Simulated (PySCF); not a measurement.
# Trichlorosilane (SiHCl₃): NMR shifts at several levels of theory, part 1 of 2

How much do the NMR shifts of Trichlorosilane (SiHCl₃) (`Cl[SiH](Cl)Cl`) depend on the level of theory, and what does each level cost?

The runs use PySCF 2.14.0, with density-fitted response routines of our own; the level of theory stands in each step. All values are computed, except where a source is named. Atoms are numbered from 0 throughout.

**What was measured.**

U. Herzog, Habilitationsschrift, TU Bergakademie Freiberg, 2002/2003 reports, for a solution: 29Si shift of Si1 against TMS -9.6 ppm.

How close the calculation comes is told below.

## (1) Starting geometry

5 atoms, charge 0, multiplicity 1; geometry from: GFN2-xTB.

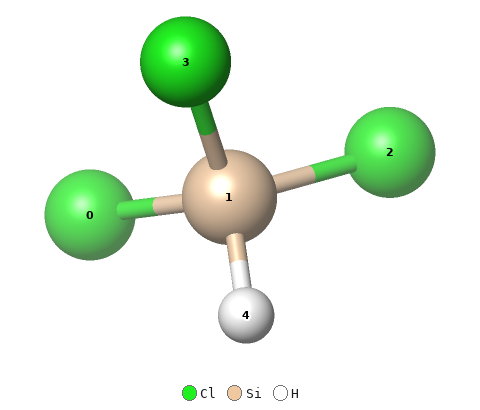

The starting geometry (chlorine green, silicon light orange, hydrogen white), atoms numbered.

## (2) Geometry optimisation at PBE0-D3(BJ)/def2-SVP

The job: settings as JSON, then the geometry in Å.

```
{"job": {"xc": "PBE0", "basis": "def2-SVP", "d3": "d3bj", "grid": 1, "kind": "geom"}, "charge": 0, "multiplicity": 1}
Cl    -0.933520     1.654230    -0.551360
Si     0.007640     0.002890     0.102230
Cl    -0.990870    -1.634110    -0.501560
Cl     1.877720    -0.038600    -0.635420
H      0.056280     0.021300     1.551730
```

What it wrote:

```text
step   0  E = -1669.74718672  max force = 0.013948
step   1  E = -1669.74880181  max force = 0.005859
step   2  E = -1669.74890889  max force = 0.000654
step   3  E = -1669.74890953  max force = 0.000215
optimisation converged
```

Run time: 7.6 s. Hardware: 1 thread, shared host.

Along the way:

| step | energy from step 0 (eV) | largest force component (eV/Å) |
| --- | --- | --- |
| 0 | 0.0000 | 0.7172 |
| 1 | -0.0439 | 0.3013 |
| 2 | -0.0469 | 0.0336 |
| 3 | -0.0469 | 0.0111 |

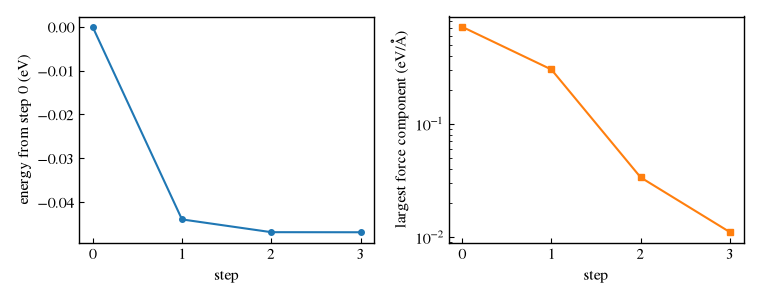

Energy and largest force along the relaxation.

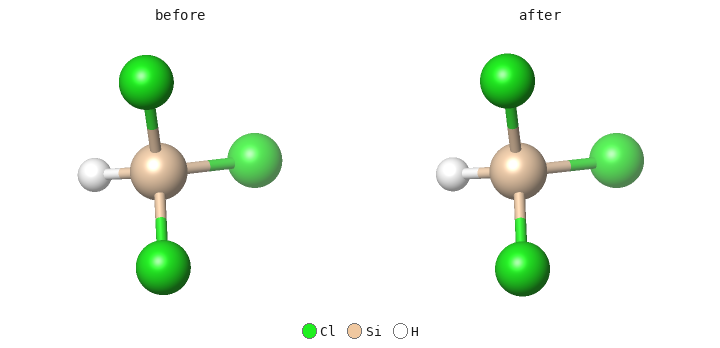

The geometry before (left) and after (right).

Close pairs (by a distance rule), those that changed most:

| bond | before (Å) | after (Å) | change (Å) |
| --- | --- | --- | --- |
| Cl0–Si1 | 2.010 | 2.045 | +0.035 |
| Si1–Cl2 | 2.010 | 2.045 | +0.035 |
| Si1–Cl3 | 2.011 | 2.044 | +0.033 |
| Si1–H4 | 1.450 | 1.476 | +0.025 |

The end geometry stands in the next job.

| at the end point | value |
| --- | --- |
| point group (found at 0.08 Å tolerance) | C3v |
| rotational constants (GHz, main isotopes) | 2.425, 2.414, 1.301 |
| dipole moment (D) | 0.98 |

## (3) NMR shieldings: WP04/pcSseg-2

The job: settings as JSON, then the geometry in Å.

```
{"job": {"kind": "nmr", "xc": "WP04", "basis": "pcSseg-2", "pop": false}, "charge": 0, "multiplicity": 1}
Cl    -0.948532     1.671119    -0.586834
Si     0.005623     0.003111     0.112453
Cl    -1.000205    -1.662937    -0.516552
Cl     1.908994    -0.036530    -0.630806
H      0.051369     0.030946     1.587359
```

Method: GIAO WP04/pcSseg-2 NMR shielding, non-relativistic, gas phase.

What it wrote:

```text
coarse grid: 7120 points
cycle   1  E = -1686.6000725517  dE =  3.329e-01  |g| = 6.538e-01  |ddm| = 1.993e+00
cycle   2  E = -1686.5289295180  dE =  7.114e-02  |g| = 8.515e-01  |ddm| = 1.225e+00
cycle   3  E = -1686.6818004761  dE = -1.529e-01  |g| = 1.381e-01  |ddm| = 7.641e-01
cycle   4  E = -1686.6862028178  dE = -4.402e-03  |g| = 1.881e-02  |ddm| = 1.214e-01
cycle   5  E = -1686.6862878906  dE = -8.507e-05  |g| = 4.200e-03  |ddm| = 1.884e-02
cycle   6  E = -1686.6862915188  dE = -3.628e-06  |g| = 1.209e-03  |ddm| = 3.689e-03
final grid: 52536 points
cycle   7  E = -1686.6970053719  dE = -3.331e-05  |g| = 3.586e-03  |ddm| = 1.293e-02
cycle   8  E = -1686.6970052478  dE =  1.241e-07  |g| = 2.488e-03  |ddm| = 3.666e-03
cycle   9  E = -1686.6970062560  dE = -1.008e-06  |g| = 1.153e-03  |ddm| = 2.690e-03
cycle  10  E = -1686.6970065453  dE = -2.893e-07  |g| = 2.004e-04  |ddm| = 9.846e-04
cycle  11  E = -1686.6970065549  dE = -9.588e-09  |g| = 3.122e-05  |ddm| = 1.646e-04
cycle  12  E = -1686.6970065551  dE = -1.880e-10  |g| = 1.002e-05  |ddm| = 2.847e-05
converged SCF energy = -1686.6970065551

GIAO shielding tensors (ppm)
atom      isotropic    diamagn.    paramagn.     s11        s22        s33       span
  0 Cl     801.762    1151.988    -350.226    666.731    746.363    992.191    325.460
  1 Si     323.443     876.140    -552.696    293.049    338.326    338.955     45.907
  2 Cl     801.874    1151.987    -350.113    667.046    746.266    992.310    325.264
  3 Cl     801.951    1151.995    -350.045    667.292    747.176    991.384    324.092
  4 H       25.958      27.645      -1.686     22.941     22.975     31.959      9.019
```

Run time: 10 s. Hardware: 1 thread, shared host.

The references, computed at this level on geometries of the same kind, shield at (ppm): 1H TMS 31.61, 29Si TMS 328.0, 35Cl HCl 900. Their shielding less the atom's gives the shift. The references are single molecules in the gas phase. Atoms listed in one row are averaged.

| atoms | environment | σ (ppm) | δ (ppm) | measured |
| --- | --- | --- | --- | --- |
| H4 | hydrogen on a silicon bonded to 3 Cl | 25.96 | 5.65 | – |
| Cl0, Cl2, Cl3 | chlorine bonded to Si | 802 | 99 | – |
| Si1 | silicon bonded to 3 Cl, H | 323.4 | 4.6 | -9.6 |

Sources of the measured values: solution; U. Herzog, Habilitationsschrift, TU Bergakademie Freiberg, 2002/2003, against TMS.

## (4) Nuclear shieldings: B97-2/pcSseg-2

The job: settings as JSON, then the geometry in Å.

```
{"job": {"kind": "nmr", "xc": "B97-2", "basis": "pcSseg-2", "pop": false}, "charge": 0, "multiplicity": 1}
Cl    -0.948532     1.671119    -0.586834
Si     0.005623     0.003111     0.112453
Cl    -1.000205    -1.662937    -0.516552
Cl     1.908994    -0.036530    -0.630806
H      0.051369     0.030946     1.587359
```

Level: GIAO B97-2/pcSseg-2 NMR shielding, non-relativistic, gas phase.

What it wrote:

```text
coarse grid: 7120 points
cycle   1  E = -1671.0108671961  dE =  3.485e-01  |g| = 4.028e-01  |ddm| = 1.915e+00
cycle   2  E = -1670.9795258681  dE =  3.134e-02  |g| = 5.568e-01  |ddm| = 8.225e-01
cycle   3  E = -1671.0527486990  dE = -7.322e-02  |g| = 5.266e-02  |ddm| = 4.769e-01
cycle   4  E = -1671.0532648473  dE = -5.161e-04  |g| = 1.809e-02  |ddm| = 5.142e-02
cycle   5  E = -1671.0533330911  dE = -6.824e-05  |g| = 2.061e-03  |ddm| = 1.552e-02
cycle   6  E = -1671.0533338477  dE = -7.566e-07  |g| = 7.571e-04  |ddm| = 1.840e-03
final grid: 52536 points
cycle   7  E = -1671.0485597169  dE = -4.201e-05  |g| = 1.144e-02  |ddm| = 2.016e-02
cycle   8  E = -1671.0485591440  dE =  5.729e-07  |g| = 8.293e-03  |ddm| = 1.168e-02
cycle   9  E = -1671.0485692971  dE = -1.015e-05  |g| = 2.306e-03  |ddm| = 7.779e-03
cycle  10  E = -1671.0485705961  dE = -1.299e-06  |g| = 2.895e-04  |ddm| = 1.941e-03
cycle  11  E = -1671.0485706156  dE = -1.951e-08  |g| = 3.137e-05  |ddm| = 2.674e-04
cycle  12  E = -1671.0485706157  dE = -1.489e-10  |g| = 9.426e-06  |ddm| = 2.314e-05
converged SCF energy = -1671.0485706157

GIAO shielding tensors (ppm)
atom      isotropic    diamagn.    paramagn.     s11        s22        s33       span
  0 Cl     810.447    1148.315    -337.869    686.988    768.346    976.005    289.017
  1 Si     340.615     873.957    -533.343    310.648    355.276    355.919     45.271
  2 Cl     810.563    1148.314    -337.750    687.285    768.296    976.109    288.824
  3 Cl     810.518    1148.323    -337.805    687.317    769.085    975.151    287.833
  4 H       25.226      26.961      -1.735     22.152     22.188     31.338      9.186
```

It took 9.8 s on 1 thread, shared host.

Key values: δ Cl0 126, Si1 7.0, H4 6.13 ppm (means over like atoms).

## (5) Shielding tensors: BHandHLYP/pcSseg-2

The job: settings as JSON, then the geometry in Å.

```
{"job": {"kind": "nmr", "xc": "BHandHLYP", "basis": "pcSseg-2", "pop": false}, "charge": 0, "multiplicity": 1}
Cl    -0.948532     1.671119    -0.586834
Si     0.005623     0.003111     0.112453
Cl    -1.000205    -1.662937    -0.516552
Cl     1.908994    -0.036530    -0.630806
H      0.051369     0.030946     1.587359
```

With the program's defaults for keys left out, this is: GIAO BHandHLYP/pcSseg-2 NMR shielding, non-relativistic, gas phase.

What it wrote:

```text
coarse grid: 7120 points
cycle   1  E = -1670.8754477706  dE =  3.777e-01  |g| = 4.283e-01  |ddm| = 1.856e+00
cycle   2  E = -1670.8771988936  dE = -1.751e-03  |g| = 4.552e-01  |ddm| = 7.360e-01
cycle   3  E = -1670.9262355629  dE = -4.904e-02  |g| = 2.792e-02  |ddm| = 3.753e-01
cycle   4  E = -1670.9263950935  dE = -1.595e-04  |g| = 8.892e-03  |ddm| = 2.612e-02
cycle   5  E = -1670.9264141293  dE = -1.904e-05  |g| = 3.270e-03  |ddm| = 1.108e-02
cycle   6  E = -1670.9264167659  dE = -2.637e-06  |g| = 3.471e-04  |ddm| = 2.974e-03
final grid: 52536 points
cycle   7  E = -1670.9308747395  dE = -6.944e-06  |g| = 1.483e-03  |ddm| = 6.704e-03
cycle   8  E = -1670.9308749029  dE = -1.634e-07  |g| = 1.255e-03  |ddm| = 2.096e-03
cycle   9  E = -1670.9308752091  dE = -3.063e-07  |g| = 1.472e-04  |ddm| = 1.034e-03
cycle  10  E = -1670.9308752132  dE = -4.074e-09  |g| = 5.890e-05  |ddm| = 1.524e-04
cycle  11  E = -1670.9308752140  dE = -7.740e-10  |g| = 5.221e-06  |ddm| = 4.621e-05
converged SCF energy = -1670.9308752140

GIAO shielding tensors (ppm)
atom      isotropic    diamagn.    paramagn.     s11        s22        s33       span
  0 Cl     825.431    1147.988    -322.557    703.491    781.863    990.937    287.446
  1 Si     340.407     872.608    -532.201    314.510    353.024    353.687     39.177
  2 Cl     825.541    1147.986    -322.445    703.808    781.759    991.056    287.248
  3 Cl     825.475    1147.996    -322.522    703.787    782.506    990.132    286.345
  4 H       25.559      26.967      -1.408     22.455     22.491     31.732      9.277
```

It took 9.5 s on 1 thread, shared host.

In short: δ Cl0 110, Si1 5.3, H4 5.89 ppm (means over like atoms).

## (6) Nuclear shieldings: CAM-B3LYP/pcSseg-2

The job: settings as JSON, then the geometry in Å.

```
{"job": {"kind": "nmr", "xc": "CAM-B3LYP", "basis": "pcSseg-2", "pop": false}, "charge": 0, "multiplicity": 1}
Cl    -0.948532     1.671119    -0.586834
Si     0.005623     0.003111     0.112453
Cl    -1.000205    -1.662937    -0.516552
Cl     1.908994    -0.036530    -0.630806
H      0.051369     0.030946     1.587359
```

Level: GIAO CAM-B3LYP/pcSseg-2 NMR shielding, non-relativistic, gas phase.

What it wrote:

```text
coarse grid: 7120 points
cycle   1  E = -1670.9196106482  dE =  3.561e-01  |g| = 4.625e-01  |ddm| = 1.853e+00
cycle   2  E = -1670.9165806968  dE =  3.030e-03  |g| = 5.231e-01  |ddm| = 8.091e-01
cycle   3  E = -1670.9781358231  dE = -6.156e-02  |g| = 2.651e-02  |ddm| = 4.061e-01
cycle   4  E = -1670.9782669911  dE = -1.312e-04  |g| = 8.097e-03  |ddm| = 2.681e-02
cycle   5  E = -1670.9782834190  dE = -1.643e-05  |g| = 3.338e-03  |ddm| = 1.083e-02
cycle   6  E = -1670.9782861536  dE = -2.735e-06  |g| = 3.623e-04  |ddm| = 3.447e-03
final grid: 52536 points
cycle   7  E = -1670.9845343838  dE = -1.266e-05  |g| = 1.823e-03  |ddm| = 7.920e-03
cycle   8  E = -1670.9845345705  dE = -1.867e-07  |g| = 1.297e-03  |ddm| = 2.135e-03
cycle   9  E = -1670.9845348816  dE = -3.110e-07  |g| = 2.948e-04  |ddm| = 1.175e-03
cycle  10  E = -1670.9845348960  dE = -1.441e-08  |g| = 6.221e-05  |ddm| = 2.192e-04
cycle  11  E = -1670.9845348968  dE = -8.349e-10  |g| = 9.105e-06  |ddm| = 4.966e-05
converged SCF energy = -1670.9845348968

GIAO shielding tensors (ppm)
atom      isotropic    diamagn.    paramagn.     s11        s22        s33       span
  0 Cl     802.068    1148.117    -346.050    672.929    756.769    976.506    303.577
  1 Si     319.045     873.614    -554.569    288.343    334.055    334.736     46.392
  2 Cl     802.177    1148.115    -345.939    673.250    756.666    976.615    303.366
  3 Cl     802.122    1148.126    -346.003    673.252    757.468    975.646    302.394
  4 H       25.277      26.934      -1.657     22.212     22.248     31.370      9.158
```

It took 14 s on 1 thread, shared host.

Key values: δ Cl0 132, Si1 9.9, H4 6.06 ppm (means over like atoms).

## (7) Nuclear shieldings: wB97X-D/pcSseg-2

The job: settings as JSON, then the geometry in Å.

```
{"job": {"kind": "nmr", "xc": "wB97X-D", "basis": "pcSseg-2", "pop": false}, "charge": 0, "multiplicity": 1}
Cl    -0.948532     1.671119    -0.586834
Si     0.005623     0.003111     0.112453
Cl    -1.000205    -1.662937    -0.516552
Cl     1.908994    -0.036530    -0.630806
H      0.051369     0.030946     1.587359
```

With the program's defaults for keys left out, this is: GIAO wB97X-D/pcSseg-2 NMR shielding, non-relativistic, gas phase.

What it wrote:

```text
coarse grid: 7120 points
cycle   1  E = -1670.8295235846  dE =  3.525e-01  |g| = 4.724e-01  |ddm| = 1.856e+00
cycle   2  E = -1670.8411649873  dE = -1.164e-02  |g| = 4.839e-01  |ddm| = 7.935e-01
cycle   3  E = -1670.8929397498  dE = -5.177e-02  |g| = 2.368e-02  |ddm| = 3.619e-01
cycle   4  E = -1670.8930842087  dE = -1.445e-04  |g| = 6.850e-03  |ddm| = 3.057e-02
cycle   5  E = -1670.8931017077  dE = -1.750e-05  |g| = 3.130e-03  |ddm| = 1.278e-02
cycle   6  E = -1670.8931042731  dE = -2.565e-06  |g| = 4.313e-04  |ddm| = 3.564e-03
final grid: 52536 points
cycle   7  E = -1670.9237704419  dE = -1.335e-04  |g| = 4.897e-03  |ddm| = 2.621e-02
cycle   8  E = -1670.9237731105  dE = -2.669e-06  |g| = 3.709e-03  |ddm| = 7.759e-03
cycle   9  E = -1670.9237760040  dE = -2.894e-06  |g| = 6.388e-04  |ddm| = 3.203e-03
cycle  10  E = -1670.9237760692  dE = -6.513e-08  |g| = 1.662e-04  |ddm| = 5.002e-04
cycle  11  E = -1670.9237760752  dE = -6.029e-09  |g| = 3.755e-05  |ddm| = 1.310e-04
cycle  12  E = -1670.9237760760  dE = -7.562e-10  |g| = 7.481e-06  |ddm| = 6.784e-05
converged SCF energy = -1670.9237760760

GIAO shielding tensors (ppm)
atom      isotropic    diamagn.    paramagn.     s11        s22        s33       span
  0 Cl     811.283    1147.997    -336.714    685.152    770.258    978.438    293.286
  1 Si     330.612     873.947    -543.336    300.255    345.453    346.126     45.871
  2 Cl     811.390    1147.995    -336.604    685.447    770.162    978.562    293.115
  3 Cl     811.315    1148.005    -336.690    685.425    770.939    977.582    292.157
  4 H       25.294      26.978      -1.684     22.230     22.266     31.384      9.153
```

It took 14 s on 1 thread, shared host.

In short: δ Cl0 124, Si1 10.1, H4 6.06 ppm (means over like atoms).

## (8) Shielding tensors: LC-wPBE/pcSseg-2

The job: settings as JSON, then the geometry in Å.

```
{"job": {"kind": "nmr", "xc": "LC-wPBE", "basis": "pcSseg-2", "pop": false}, "charge": 0, "multiplicity": 1}
Cl    -0.948532     1.671119    -0.586834
Si     0.005623     0.003111     0.112453
Cl    -1.000205    -1.662937    -0.516552
Cl     1.908994    -0.036530    -0.630806
H      0.051369     0.030946     1.587359
```

With the program's defaults for keys left out, this is: GIAO LC-wPBE/pcSseg-2 NMR shielding, non-relativistic, gas phase.

What it wrote:

```text
coarse grid: 7120 points
cycle   1  E = -1670.3534273957  dE =  3.517e-01  |g| = 5.094e-01  |ddm| = 1.862e+00
cycle   2  E = -1670.3835873756  dE = -3.016e-02  |g| = 4.504e-01  |ddm| = 7.612e-01
cycle   3  E = -1670.4260597271  dE = -4.247e-02  |g| = 2.698e-02  |ddm| = 3.242e-01
cycle   4  E = -1670.4262821585  dE = -2.224e-04  |g| = 7.229e-03  |ddm| = 3.644e-02
cycle   5  E = -1670.4263163576  dE = -3.420e-05  |g| = 1.800e-03  |ddm| = 1.811e-02
cycle   6  E = -1670.4263178695  dE = -1.512e-06  |g| = 5.708e-04  |ddm| = 3.001e-03
final grid: 52536 points
cycle   7  E = -1670.4676070729  dE = -1.089e-04  |g| = 7.303e-03  |ddm| = 1.635e-02
cycle   8  E = -1670.4676084031  dE = -1.330e-06  |g| = 2.716e-03  |ddm| = 2.176e-03
cycle   9  E = -1670.4676087249  dE = -3.218e-07  |g| = 3.372e-04  |ddm| = 1.088e-03
cycle  10  E = -1670.4676087518  dE = -2.693e-08  |g| = 1.125e-04  |ddm| = 2.913e-04
cycle  11  E = -1670.4676087547  dE = -2.890e-09  |g| = 1.637e-05  |ddm| = 1.053e-04
cycle  12  E = -1670.4676087548  dE = -8.231e-11  |g| = 3.715e-06  |ddm| = 2.298e-05
converged SCF energy = -1670.4676087548

GIAO shielding tensors (ppm)
atom      isotropic    diamagn.    paramagn.     s11        s22        s33       span
  0 Cl     833.134    1147.836    -314.702    713.568    797.304    988.531    274.964
  1 Si     333.701     873.844    -540.143    305.792    347.317    347.994     42.202
  2 Cl     833.248    1147.835    -314.587    713.857    797.237    988.650    274.794
  3 Cl     833.154    1147.844    -314.690    713.778    797.979    987.705    273.927
  4 H       25.400      27.039      -1.640     22.339     22.375     31.484      9.145
```

Wall time 17 s (1 thread, shared host).

This run: δ Cl0 112, Si1 13.0, H4 5.92 ppm (means over like atoms).

## (9) Nuclear shieldings: PBE0/STO-3G

The job: settings as JSON, then the geometry in Å.

```
{"job": {"kind": "nmr", "xc": "PBE0", "basis": "STO-3G", "pop": true}, "charge": 0, "multiplicity": 1}
Cl    -0.948532     1.671119    -0.586834
Si     0.005623     0.003111     0.112453
Cl    -1.000205    -1.662937    -0.516552
Cl     1.908994    -0.036530    -0.630806
H      0.051369     0.030946     1.587359
```

Method: GIAO PBE0/STO-3G NMR shielding, non-relativistic, gas phase.

What it wrote:

```text
coarse grid: 7120 points
cycle   1  E = -1651.8852039734  dE = -5.542e-01  |g| = 4.766e-01  |ddm| = 2.663e+00
cycle   2  E = -1651.9132320273  dE = -2.803e-02  |g| = 4.556e-01  |ddm| = 1.985e+00
cycle   3  E = -1652.0007678421  dE = -8.754e-02  |g| = 4.031e-03  |ddm| = 9.249e-01
cycle   4  E = -1652.0007771530  dE = -9.311e-06  |g| = 1.344e-03  |ddm| = 1.501e-02
final grid: 52536 points
cycle   5  E = -1651.9323772454  dE = -9.767e-07  |g| = 3.980e-04  |ddm| = 4.372e-03
cycle   6  E = -1651.9323773153  dE = -6.991e-08  |g| = 1.604e-04  |ddm| = 1.495e-03
cycle   7  E = -1651.9323773305  dE = -1.515e-08  |g| = 2.879e-05  |ddm| = 4.843e-04
cycle   8  E = -1651.9323773308  dE = -3.304e-10  |g| = 5.593e-06  |ddm| = 6.754e-05
converged SCF energy = -1651.9323773308

GIAO shielding tensors (ppm)
atom      isotropic    diamagn.    paramagn.     s11        s22        s33       span
  0 Cl    1116.766    1128.412     -11.646   1038.481   1121.975   1189.842    151.361
  1 Si     504.471     865.082    -360.610    448.197    532.337    532.880     84.683
  2 Cl    1116.710    1128.410     -11.700   1038.576   1121.875   1189.678    151.102
  3 Cl    1117.302    1128.424     -11.122   1037.999   1122.947   1190.960    152.960
  4 H       28.017      28.967      -0.950     24.147     24.179     35.725     11.578
```

Run time: 1.5 s. Hardware: 1 thread, shared host.

In short: δ Cl0 -91, Si1 13.1, H4 4.59 ppm (means over like atoms).

## (10) Shielding tensors: PBE0/6-31G

The job: settings as JSON, then the geometry in Å.

```
{"job": {"kind": "nmr", "xc": "PBE0", "basis": "6-31G", "pop": true}, "charge": 0, "multiplicity": 1}
Cl    -0.948532     1.671119    -0.586834
Si     0.005623     0.003111     0.112453
Cl    -1.000205    -1.662937    -0.516552
Cl     1.908994    -0.036530    -0.630806
H      0.051369     0.030946     1.587359
```

Level: GIAO PBE0/6-31G NMR shielding, non-relativistic, gas phase.

What it wrote:

```text
coarse grid: 7120 points
cycle   1  E = -1670.0322821092  dE =  5.562e-01  |g| = 4.387e-01  |ddm| = 2.284e+00
cycle   2  E = -1670.0198519283  dE =  1.243e-02  |g| = 5.098e-01  |ddm| = 1.789e+00
cycle   3  E = -1670.1151677193  dE = -9.532e-02  |g| = 1.101e-02  |ddm| = 9.233e-01
cycle   4  E = -1670.1152156500  dE = -4.793e-05  |g| = 4.169e-03  |ddm| = 3.175e-02
cycle   5  E = -1670.1152219789  dE = -6.329e-06  |g| = 1.569e-04  |ddm| = 8.020e-03
final grid: 52536 points
cycle   6  E = -1670.0669097904  dE = -4.165e-06  |g| = 1.664e-03  |ddm| = 1.064e-02
cycle   7  E = -1670.0669101040  dE = -3.135e-07  |g| = 1.327e-03  |ddm| = 4.802e-03
cycle   8  E = -1670.0669106452  dE = -5.412e-07  |g| = 1.556e-04  |ddm| = 2.338e-03
cycle   9  E = -1670.0669106554  dE = -1.023e-08  |g| = 1.490e-05  |ddm| = 3.369e-04
cycle  10  E = -1670.0669106555  dE = -9.550e-11  |g| = 2.681e-06  |ddm| = 3.468e-05
converged SCF energy = -1670.0669106555

GIAO shielding tensors (ppm)
atom      isotropic    diamagn.    paramagn.     s11        s22        s33       span
  0 Cl     836.271    1146.776    -310.506    711.752    846.594    950.465    238.713
  1 Si     370.136     877.998    -507.862    319.015    395.363    396.029     77.014
  2 Cl     836.396    1146.772    -310.376    712.209    846.598    950.382    238.173
  3 Cl     836.584    1146.782    -310.198    712.462    847.861    949.431    236.969
  4 H       26.532      27.146      -0.614     22.786     22.821     33.989     11.203
```

Run time: 3 s. Hardware: 1 thread, shared host.

In short: δ Cl0 95, Si1 74.6, H4 6.08 ppm (means over like atoms).

## (11) Nuclear shieldings: PBE0/6-31G*

The job: settings as JSON, then the geometry in Å.

```
{"job": {"kind": "nmr", "xc": "PBE0", "basis": "6-31G*", "pop": true}, "charge": 0, "multiplicity": 1}
Cl    -0.948532     1.671119    -0.586834
Si     0.005623     0.003111     0.112453
Cl    -1.000205    -1.662937    -0.516552
Cl     1.908994    -0.036530    -0.630806
H      0.051369     0.030946     1.587359
```

Method: GIAO PBE0/6-31G* NMR shielding, non-relativistic, gas phase.

What it wrote:

```text
coarse grid: 7120 points
cycle   1  E = -1670.1846122699  dE =  4.032e-01  |g| = 3.948e-01  |ddm| = 2.258e+00
cycle   2  E = -1670.1580493853  dE =  2.656e-02  |g| = 5.040e-01  |ddm| = 1.201e+00
cycle   3  E = -1670.2354157459  dE = -7.737e-02  |g| = 2.347e-02  |ddm| = 6.692e-01
cycle   4  E = -1670.2355541713  dE = -1.384e-04  |g| = 6.639e-03  |ddm| = 3.487e-02
cycle   5  E = -1670.2355672791  dE = -1.311e-05  |g| = 7.551e-04  |ddm| = 1.050e-02
cycle   6  E = -1670.2355674821  dE = -2.030e-07  |g| = 1.657e-04  |ddm| = 1.462e-03
final grid: 52536 points
cycle   7  E = -1670.1875195525  dE = -4.416e-06  |g| = 1.679e-03  |ddm| = 9.821e-03
cycle   8  E = -1670.1875198442  dE = -2.917e-07  |g| = 1.389e-03  |ddm| = 4.541e-03
cycle   9  E = -1670.1875204164  dE = -5.722e-07  |g| = 1.982e-04  |ddm| = 2.140e-03
cycle  10  E = -1670.1875204287  dE = -1.222e-08  |g| = 2.898e-05  |ddm| = 2.835e-04
cycle  11  E = -1670.1875204289  dE = -2.428e-10  |g| = 3.294e-06  |ddm| = 3.163e-05
converged SCF energy = -1670.1875204289

GIAO shielding tensors (ppm)
atom      isotropic    diamagn.    paramagn.     s11        s22        s33       span
  0 Cl     831.854    1146.996    -315.142    711.756    807.768    976.037    264.281
  1 Si     378.709     877.106    -498.397    348.560    393.439    394.128     45.568
  2 Cl     831.939    1146.994    -315.055    712.029    807.734    976.054    264.024
  3 Cl     832.037    1147.002    -314.965    712.225    808.752    975.134    262.909
  4 H       25.956      27.314      -1.358     22.866     22.899     32.104      9.238
```

It took 3.9 s on 1 thread, shared host.

This run: δ Cl0 98, Si1 39.4, H4 6.01 ppm (means over like atoms).

(Continued in part 2 of 2.)
